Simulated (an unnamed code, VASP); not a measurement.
# HW4S8I in two plane-wave programs, part 2 of 2

Wanted: the spread between two codes on one cell, functional and k mesh.

VASP 6.6.1 and the unnamed code.

So far: The structure; the unnamed code: single point, LDA.

### Step 3. VASP: single point, LDA

Level of this step: LDA, no spin polarisation; plane waves and PAW (S, W, I, H) (VASP).

The same cell, functional (in two slightly different forms), mesh and smearing now go to VASP, with its own data sets and cutoff.

Lines of VASP's logs that name or quote its potential files are left out.

Contents of INCAR:

```
SYSTEM = HW4S8I
PREC = Normal
ENCUT = 300
EDIFF = 1E-06
NELM = 120
ISMEAR = 0
SIGMA = 0.05
LREAL = Auto
ALGO = Fast
GGA = CA
NBANDS = 72
LORBIT = 11
LWAVE = .FALSE.
LCHARG = .TRUE.
NCORE = 4
IDIPOL = 3
LDIPOL = .TRUE.
DIPOL = 0.5 0.5 0.44
LVHAR = .TRUE.
LVACPOTAV = .TRUE.
NEDOS = 1500
```

Contents of POSCAR:

```
HW4S8I
1.0
    6.3160015371      0.0000000000      0.0000000000
   -3.1580007687      5.4698177815      0.0000000000
    0.0000000000      0.0000000000     22.5008553070
S W I H
8 4 1 1
Direct
    0.6666666700      0.3333333300      0.3377649400
    0.6666666700      0.8333333300      0.3377649400
    0.1666666700      0.3333333300      0.3377649400
    0.1666666700      0.8333333300      0.3377649400
    0.6682105135      0.3329080731      0.4753175600
    0.6680451495      0.8351752410      0.4753265758
    0.1671121563      0.3336928444      0.4755880331
    0.1674700360      0.8337178751      0.4756094880
    0.3340429338      0.1669374982      0.4067681275
    0.3340244378      0.6671531284      0.4067308403
    0.8339881466      0.1669923589      0.4063750836
    0.8337243160      0.6668648932      0.4067287254
    0.4714295017      0.4842118204      0.6132732993
    0.6863331914      0.5685456008      0.6632097188
```

Contents of KPOINTS:

```
Automatic mesh
0
Gamma
3 3 1
0 0 0
```

The projector-augmented-wave data sets are S, W, I and H (LDA family, release 64).

Run with:

```bash
> mpirun -np 4 vasp_std
```

Numbers of over 12 decimals in the logs are rounded to 6 here.

The log of the run:

```text
[banner, memory and clock lines left out]
running    4 mpi-ranks, on    1 nodes
 distrk:  each k-point on    4 cores,    1 groups
 distr:  one band on    4 cores,    1 groups

 POSCAR found type information on POSCAR S W I H
 POSCAR found :  4 types and      14 ions
 LDA part: xc-table for (Slater(with rela. corr.)+CA(PZ))
 , standard interpolation
 POSCAR, INCAR and KPOINTS ok, starting setup
 FFT: planning ... GRIDC
 FFT: planning ... GRID_SOFT
 FFT: planning ... GRID
 WAVECAR not read
 entering main loop
       N       E                     dE             d eps       ncg     rms          rms(c)
DAV:   1     0.437589800670E+03    0.43759E+03   -0.20761E+04   728   0.551E+02
DAV:   2    -0.509807346907E+02   -0.48857E+03   -0.45685E+03  1080   0.154E+02
DAV:   3    -0.113906114655E+03   -0.62925E+02   -0.61973E+02   944   0.596E+01
DAV:   4    -0.115684430943E+03   -0.17783E+01   -0.17733E+01  1008   0.119E+01
DAV:   5    -0.115716612677E+03   -0.32182E-01   -0.32167E-01   936   0.138E+00    0.613E+01
RMM:   6    -0.110800338156E+03    0.49163E+01   -0.10420E+01   816   0.723E+00    0.265E+01
RMM:   7    -0.110019966022E+03    0.78037E+00   -0.31665E+00   831   0.450E+00    0.118E+01
RMM:   8    -0.109993948876E+03    0.26017E-01   -0.11533E+00   923   0.278E+00    0.196E+00
RMM:   9    -0.109960157312E+03    0.33792E-01   -0.15550E-01   875   0.145E+00    0.193E+00
RMM:  10    -0.109961016506E+03   -0.85919E-03   -0.28889E-02   949   0.483E-01    0.139E+00
RMM:  11    -0.109961744031E+03   -0.72752E-03   -0.62234E-03   992   0.233E-01    0.745E-01
RMM:  12    -0.109962156449E+03   -0.41242E-03   -0.25107E-03   907   0.120E-01    0.349E-01
RMM:  13    -0.109962302111E+03   -0.14566E-03   -0.10205E-03   952   0.776E-02    0.140E-01
RMM:  14    -0.109962571987E+03   -0.26988E-03   -0.23772E-04   921   0.445E-02    0.621E-02
[...]
RMM:  18    -0.109963940071E+03   -0.59575E-04   -0.11829E-05   902   0.748E-03    0.187E-02
RMM:  19    -0.109964001557E+03   -0.61486E-04   -0.41437E-06   830   0.514E-03    0.447E-03
RMM:  20    -0.109964044303E+03   -0.42746E-04   -0.32742E-06   822   0.430E-03    0.301E-03
RMM:  21    -0.109964058402E+03   -0.14099E-04   -0.15501E-06   772   0.281E-03    0.416E-03
RMM:  22    -0.109964067959E+03   -0.95572E-05   -0.60194E-07   719   0.166E-03    0.213E-03
RMM:  23    -0.109964069871E+03   -0.19117E-05   -0.15996E-07   537   0.789E-04    0.187E-03
RMM:  24    -0.109964076207E+03   -0.63359E-05   -0.21667E-07   666   0.962E-04    0.253E-03
RMM:  25    -0.109964076812E+03   -0.60546E-06   -0.38397E-08   459   0.602E-04
|                                                                             |
|           W    W    AA    RRRRR   N    N  II  N    N   GGGG   !!!           |
|           W    W   A  A   R    R  NN   N  II  NN   N  G    G  !!!           |
|           W    W  A    A  R    R  N N  N  II  N N  N  G       !!!           |
|           W WW W  AAAAAA  RRRRR   N  N N  II  N  N N  G  GGG   !            |
|           WW  WW  A    A  R   R   N   NN  II  N   NN  G    G                |
|           W    W  A    A  R    R  N    N  II  N    N   GGGG   !!!           |
|                                                                             |
|     Did not find any points to average over, which means that no vacuum     |
|     field-free region was found. Please increase the size of  your cell     |
|     in the dimension of the dipole correction to obtain accurate            |
|     workfunction values.                                                    |
|                                                                             |

   1 F= -.10996408E+03 E0= -.10996408E+03  d E =-.210501E-11
```

From OUTCAR (step 3):

```text
ion  position               nearest neighbor table
   1  0.667  0.333  0.338-  11 2.39   9 2.39  12 2.40
   2  0.667  0.833  0.338-  11 2.39  10 2.39  12 2.40
   3  0.167  0.333  0.338-  11 2.39  10 2.40   9 2.40
   4  0.167  0.833  0.338-  12 2.39  10 2.40   9 2.40
   5  0.668  0.333  0.475-  11 2.39  12 2.39   9 2.39
   6  0.668  0.835  0.475-  11 2.39  12 2.39  10 2.39
   7  0.167  0.334  0.476-  10 2.39   9 2.39  11 2.40
   8  0.167  0.834  0.476-   9 2.39  10 2.39  12 2.39
   9  0.334  0.167  0.407-   5 2.39   1 2.39   8 2.39   7 2.39   4 2.40   3 2.40  10 3.16  12 3.16
                            11 3.16  11 3.16  12 3.16  10 3.16
  10  0.334  0.667  0.407-   2 2.39   6 2.39   8 2.39   7 2.39   4 2.40   3 2.40   9 3.16  12 3.16
                            11 3.16  11 3.16  12 3.16   9 3.16
  11  0.834  0.167  0.406-   3 2.39   5 2.39   6 2.39   2 2.39   1 2.39   7 2.40  10 3.16   9 3.16
                            12 3.16  12 3.16   9 3.16  10 3.16
  12  0.834  0.667  0.407-   5 2.39   6 2.39   4 2.39   8 2.39   2 2.40   1 2.40   9 3.16  10 3.16
                            11 3.16  11 3.16  10 3.16   9 3.16
  13  0.471  0.484  0.613-  14 1.63
  14  0.686  0.569  0.663-  13 1.63

  LATTYP: Found a hexagonal cell.
 ALAT       =     6.3160015371
 C/A-ratio  =     3.5625158061

 Subroutine GETGRP returns: Found  1 space group operations
 (whereof  1 operations were pure point group operations)

The static configuration has the point symmetry C_1 .

 Found      5 irreducible k-points:

   k-points           NKPTS =      5   k-points in BZ     NKDIM =      5   number of bands    NBANDS=     72

   dimension x,y,z NGX =    28 NGY =   28 NGZ =   96
   dimension x,y,z NGXF=    56 NGYF=   56 NGZF=  192

   ENCUT  =  300.0 eV  22.05 Ry    4.70 a.u.   8.92  8.92 31.78*2*pi/ulx,y,z

   NELECT =      80.0000    total number of electrons

 k-points in reciprocal lattice and weights: Automatic mesh
   0.00000000  0.00000000  0.00000000       0.111
   0.33333333 -0.00000000  0.00000000       0.222
   0.00000000  0.33333333  0.00000000       0.222
  -0.33333333  0.33333333  0.00000000       0.222
   0.33333333  0.33333333  0.00000000       0.222

 dipolmoment           0.000000      0.000000     -0.079876 electrons x Angstroem

 average (electrostatic) potential at core
       1 -94.0036       2 -94.0029       3 -94.0049       4 -94.0089       5 -93.9948
       6 -93.9966       7 -94.0636       8 -94.0106       9 -48.1246      10 -48.1229
      11 -48.0946      12 -48.1141      13 -98.0497      14 -39.5407

 E-fermi :  -1.9259

 k-point     1 :       0.0000    0.0000    0.0000
  band No.  band energies     occupation
    ...
     36      -3.3485      2.00000
     37      -3.1252      2.00000
     38      -3.0544      2.00000
     39      -3.0151      2.00000
     40      -2.1557      2.00000
     41       0.6795      0.00000
     42       0.6811      0.00000
     43       0.6816      0.00000
     44       0.7693      0.00000
     45       0.7724      0.00000
    ...

 k-point     2 :       0.3333   -0.0000    0.0000
  band No.  band energies     occupation
    ...
     36      -3.3532      2.00000
     37      -3.1756      2.00000
     38      -2.8222      2.00000
     39      -2.8085      2.00000
     40      -2.5045      2.00000
     41       0.2315      0.00000
     42       0.3902      0.00000
     43       0.4022      0.00000
     44       0.4204      0.00000
     45       0.4236      0.00000
    ...

 k-point     3 :       0.0000    0.3333    0.0000
  band No.  band energies     occupation
    ...
     36      -3.3301      2.00000
     37      -3.2054      2.00000
     38      -2.8296      2.00000
     39      -2.8039      2.00000
     40      -2.5051      2.00000
     41       0.2429      0.00000
     42       0.3714      0.00000
     43       0.4013      0.00000
     44       0.4203      0.00000
     45       0.4571      0.00000
    ...

  Total       -5.1751230     -5.0970153     -0.8692372     -0.0877731     -0.3376567     -0.5751019
  in kB      -10.6663823    -10.5053955     -1.7915741     -0.1809080     -0.6959400     -1.1853355
  external PRESSURE =      -7.6544506 kB  Pullay stress =       0.0000000 kB

  energy-cutoff  :      300.00
  volume of cell :      777.35
      direct lattice vectors                 reciprocal lattice vectors
     6.316001537  0.000000000  0.000000000     0.158328017  0.091410723  0.000000000
    -3.158000769  5.469817781  0.000000000     0.000000000  0.182821447  0.000000000
     0.000000000  0.000000000 22.500855307     0.000000000  0.000000000  0.044442755

 POSITION                                       TOTAL-FORCE (eV/Angst)
 -----------------------------------------------------------------------------------
      3.15800      1.82327      7.60000        -0.006785      0.028856      0.001560
      1.57900      4.55818      7.60000         0.025253     -0.020421     -0.000536
      0.00000      1.82327      7.60000         0.079016      0.042504      0.044586
     -1.57900      4.55818      7.60000         0.021896      0.018244      0.071664
      3.16909      1.82095     10.69505        -0.016079      0.009019      0.015468
      1.58189      4.56826     10.69525         0.002585     -0.017389      0.012848
      0.00168      1.82524     10.70114        -0.000530     -0.002520     -0.008427
     -1.57514      4.56028     10.70162        -0.019394     -0.009478      0.009416
      1.58263      0.91312      9.15263         0.007067     -0.005628     -0.043181
      0.00283      3.64921      9.15179        -0.004038      0.006577     -0.045443
      4.74011      0.91342      9.14379        -0.012064     -0.007081     -0.031301
      3.15984      3.64763      9.15174        -0.008544     -0.007631     -0.037683
      1.44841      2.64855     13.79917        -0.032352     -0.024637      0.022403
      2.53941      3.10984     14.92279        -0.036031     -0.010415     -0.011374
 -----------------------------------------------------------------------------------
    total drift:                                0.009043      0.016672     -0.024326

  FREE ENERGIE OF THE ION-ELECTRON SYSTEM (eV)
  ---------------------------------------------------
  free  energy   TOTEN  =      -109.9640768123 eV

  energy  without entropy=     -109.9640768123  energy(sigma->0) =     -109.96407681

 vacuum level on the upper side and lower side of the slab         3.355         3.773

 total charge
# of ion       s       p       d       tot
------------------------------------------
    1        1.357   2.366   0.000   3.723
    2        1.357   2.366   0.000   3.723
    3        1.357   2.366   0.000   3.723
    4        1.357   2.364   0.000   3.721
    5        1.360   2.363   0.000   3.723
    6        1.359   2.364   0.000   3.723
    7        1.354   2.370   0.000   3.724
    8        1.357   2.366   0.000   3.722
    9        0.572   0.725   4.379   5.677
   10        0.572   0.726   4.380   5.678
   11        0.574   0.730   4.391   5.695
   12        0.572   0.726   4.380   5.678
   13        1.516   2.780   0.029   4.326
   14        0.484   0.020   0.000   0.503
--------------------------------------------------
tot         15.147  24.632  17.559  57.338

[... 2 further parts left out ...]
```

### Step 4. Comparison

Known differences besides the PAW data sets themselves: the two LDA forms differ slightly; the data sets hold 122 valence electrons in the unnamed code (default PAW (the set named soft_2) files) and 80 in VASP; the cutoff is 420 eV in the unnamed code and 300 eV in VASP (PREC = Normal, projectors in real space); the unnamed code makes its cores anew for this functional, VASP keeps those of its LDA data sets. Total energies have different zeros and are not compared.

Both answers:

```tsv
quantity	unnamed code	VASP	difference
gap on the k mesh (eV)	1.764	1.783	-0.018
```

Forces on 10 of the 14 atoms, picked by the larger force of the two programs (eV/Å; atoms numbered as in POSCAR):

```tsv
atom	unnamed code x, y, z	VASP x, y, z
S1	-0.006, 0.030, -0.010	-0.007, 0.029, 0.002
S2	0.026, -0.019, -0.012	0.025, -0.020, -0.001
S3	0.078, 0.043, 0.035	0.079, 0.043, 0.045
S4	0.022, 0.019, 0.060	0.022, 0.018, 0.072
W9	0.006, -0.005, -0.038	0.007, -0.006, -0.043
W10	-0.003, 0.007, -0.038	-0.004, 0.007, -0.045
W11	-0.014, -0.007, -0.031	-0.012, -0.007, -0.031
W12	-0.010, -0.008, -0.030	-0.009, -0.008, -0.038
I13	0.016, -0.013, 0.072	-0.032, -0.025, 0.022
H14	-0.080, -0.028, -0.059	-0.036, -0.010, -0.011
```

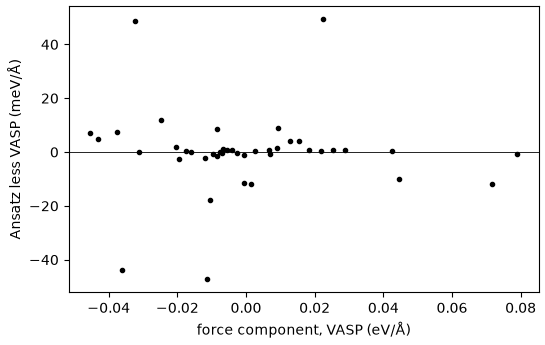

Difference of the force components against their size.

The forces differ by 16 meV/Å r.m.s., which is 58.4 % of the r.m.s. force of 0.03 eV/Å (both taken over all components).

### Step 5. Looking for the cause

The difference is large enough to ask for its cause, so further runs change the set-up of one program at a time, as the table lists.

```tsv
run	r.m.s. force difference (meV/Å)
as above	16
cores kept as stored, as VASP does, whose cores stay as stored	17
norm-conserving potentials (cutoff 1007 eV)	24
```

Wall times of the further runs, in the table's order: the unnamed code 10 s and the unnamed code 38 s, on 4 threads of Arm Neoverse V1, shared host.

### Step 6. Summary of results

```yaml
r_m_s_force_difference_single_point_lda: 16 meV/Å
```

The r.m.s. force difference is 16 meV/Å (single point, LDA), beyond the 12 meV/Å picked in this series as the mark of a large difference. For single point, LDA: no further run halves the r.m.s. force difference; only the unnamed code's side was varied. 1 further run on this material is not shown. How closely two codes agree says nothing of how well the functional describes the real material.

[Lines on the potential files, build, host, timing and source positions are cut from VASP's logs without a mark.]

[Logs are printed without paths, hosts, clocks, repeated set-up lines and the standing remarks that a program may print on its own settings, such as how far it seeks lower states.]

[Hosts, paths, dates, database ids (printed as entryN), source tags and the programs' standing remarks are cut or masked in the printed files.]
